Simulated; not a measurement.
# Which phonons couple to the electrons of W

Tungsten (W, space group Im3̄m, No. 229), with a = 3.185 Å. Computed with PBE: phonons by linear response on 8 × 8 × 8 wavevectors and couplings interpolated to a 44 × 44 × 44 mesh, at the computed lattice constants.

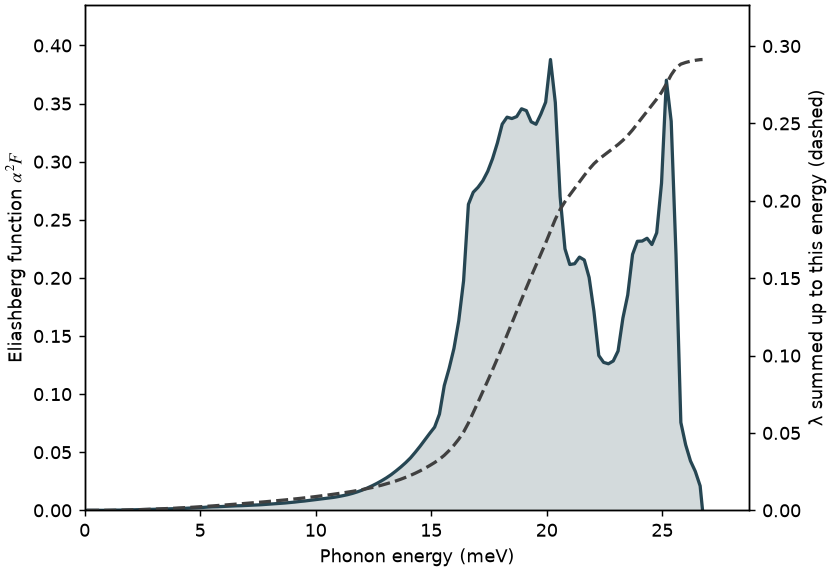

α²F counts the phonons at each energy, weighted by how strongly they scatter electrons at the Fermi level; λ is twice the integral of α²F(ω)/ω. The dashed line ends at λ = 0.29. Phonons under 19.2 meV supply half of it. The logarithmic mean of the phonon energies, weighted by the coupling, is 18.6 meV. Halving the mesh of the coupling within this run changes λ by 6 %, so it is settled no better than that.

Spin–orbit coupling is left out; with W in the crystal it can change these values noticeably.

Measured cost: 5.2 min on 1 × NVIDIA GB200 (shared by up to 2 runs) with 16 threads of Arm Neoverse V2, shared host (DFPT phonons and electron-phonon coupling, PBE, W, 1 atom, k-mesh 24×24×24, cutoff 420 eV, q-mesh 8×8×8, dense mesh 44×44×44).
